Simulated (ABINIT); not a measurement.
Related calculations, starting from AlP (F-43m).

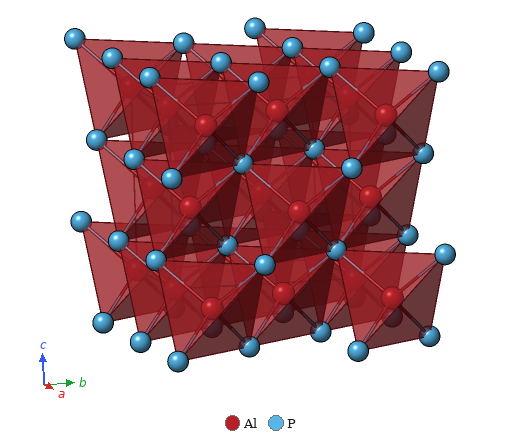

The structure (aluminium red, phosphorus blue). 2×1×1 conventional cells are drawn. Some periodic images of atoms are drawn too.

The structure is cubic, space group F-43m (No. 216). The conventional cell has a = 5.473 Å, b = 5.473 Å, c = 5.473 Å, α = 90.00°, β = 90.00°, γ = 90.00°. Nearest to Al lie 4 P at 2.37 Å. P has 4 Al at 2.37 Å nearest. Farther neighbours are not listed.

```xyz
2
Lattice="0.0000 2.7365 2.7365 2.7365 0.0000 2.7365 2.7365 2.7365 0.0000" Properties=species:S:1:pos:R:3 pbc="T T T"
Al    0.0000    0.0000    0.0000
P     4.1047    4.1047    4.1047
```

The cell and positions are those that the Materials Project relaxed with its own functionals (PBE, PBE+U or r2SCAN), kept fixed.

G0W0 on PBE (6×6×6 mesh, Godby-Needs plasmon pole), bands and screening cutoff raised together. Program: ABINIT 10.8.3.

| run | 1000 / bands | G0W0 gap (eV) |
| --- | --- | --- |
| 720 bands, screening to 466.9 eV | 1.389 | 2.443 |
| 318 bands, screening to 269.4 eV | 3.145 | 2.424 |
| 210 bands, screening to 203.5 eV | 4.762 | 2.406 |
| 134 bands, screening to 149.7 eV | 7.463 | 2.369 |

Question: Fit the values against 1000 / bands by a straight line and predict the withheld run, 487 bands, screening to 359.2 eV (1000 / bands = 2.053). How good is the prediction?

Least squares: the means are x = 4.19 and y = 2.411 eV; Σ(x − x̄)(y − ȳ) = -0.2435 and Σ(x − x̄)² = 19.98, so the slope is -0.01219.

G0W0: 2.462 −0.01219 x eV, with an r.m.s. residual of 0.002 eV. It predicts 2.437 eV; the run gave 2.436 eV, a miss of −0.001 eV, 1 % of the range of the series. The prediction is good.

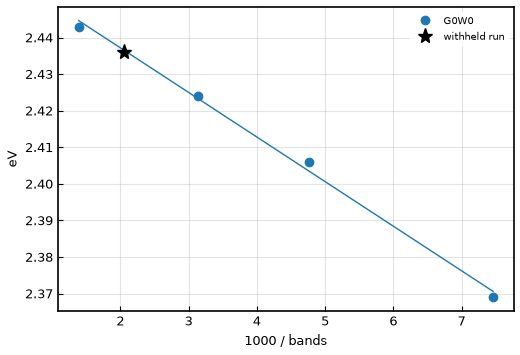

The fit and the withheld run.

The intercept estimates the gap at the basis limit on this mesh.

Limits: not at the basis limit.

Measured cost of this study's runs, whether or not they are used above (ABINIT, PBE, AlP, 2 atoms, k-mesh 6×6×6, cutoff 18 Ha), all on 4 MPI ranks of Arm Neoverse V2, shared host:

| run | bands | screening cutoff | frequencies | wall time |
| --- | --- | --- | --- | --- |
| SCF | – | – | – | 2.8 s |
| states at fixed density | 1052 | – | – | 8.5 s |
| screening | 134 | 5.5 Ha | plasmon pole | 42 s |
| G0W0 self-energy | 134 | 5.5 Ha | plasmon pole | 18 s |
| screening | 210 | 7.5 Ha | plasmon pole | 92 s |
| G0W0 self-energy | 210 | 7.5 Ha | plasmon pole | 65 s |
| screening | 318 | 9.9 Ha | plasmon pole | 3.2 min |
| G0W0 self-energy | 318 | 9.9 Ha | plasmon pole | 3.3 min |
| screening | 487 | 13.2 Ha | plasmon pole | 9.8 min |
| G0W0 self-energy | 487 | 13.2 Ha | plasmon pole | 11 min |
| screening | 720 | 17.2 Ha | plasmon pole | 31 min |
| G0W0 self-energy | 720 | 17.2 Ha | plasmon pole | 39 min |

Each time is that of one step. Some steps read the files of earlier runs, which need not all be listed here.

[Paths, hosts, dates, memory and timing lines, banners, echoed tables and standing remarks are left out of the program output.]

[Logs are printed without paths, hosts, clocks, repeated set-up lines and the standing remarks that a program may print on its own settings, such as how far it seeks lower states.]

[Runs of the session that timed out or met a known fault of the program may be left out.]

[Hosts, paths, dates, database ids (printed as entryN), source tags and the programs' standing remarks are cut or masked in the printed files.]

[G0W0 gaps are taken among the corrected bands and points alone; a level outside them can change the order at an edge.]

[Where the unnamed code stands beside ABINIT at settings called matched, ABINIT's density can come from a denser mesh and the files from another edition; pairs whose starting gaps differed by over 0.03 eV were left out, so agreement reads better than it is.]
